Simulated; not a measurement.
# Counting the atoms in a cell of Sr₃SnO

Sr₃SnO, cubic, space group Pm3̄m (No. 221), a = 5.173 Å. The picture shows the structure after relaxing cell and atoms with PBE.

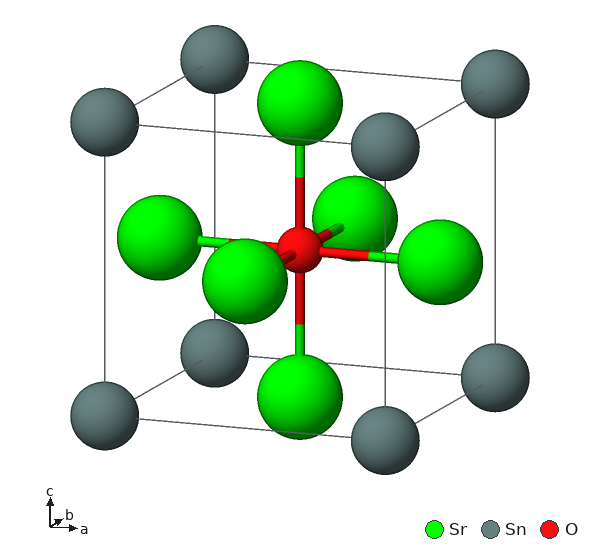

The picture shows more atoms than one cell owns: a corner is shared by eight cells, an edge by four and a face by two. That gives:

| element | place | drawn | share of each | atoms |
| --- | --- | --- | --- | --- |
| Sr | on a face | 6 | 1/2 | 3 |
| Sn | at a corner | 8 | 1/8 | 1 |
| O | inside | 1 | 1 | 1 |

So the cell holds 3 Sr, 1 Sn and 1 O, which is one formula unit of Sr₃SnO.

Its volume is 138.44 Å³ and the atoms in it weigh 397.57 u, so the density is 397.57 × 1.6605 / 138.44 = 4.77 g/cm³.

The run (cell relaxation, PBE, Sr3SnO, 5 atoms, k-mesh 6×6×6, cutoff 420 eV) took 10 s on 4 threads of Arm Neoverse V1, shared host.
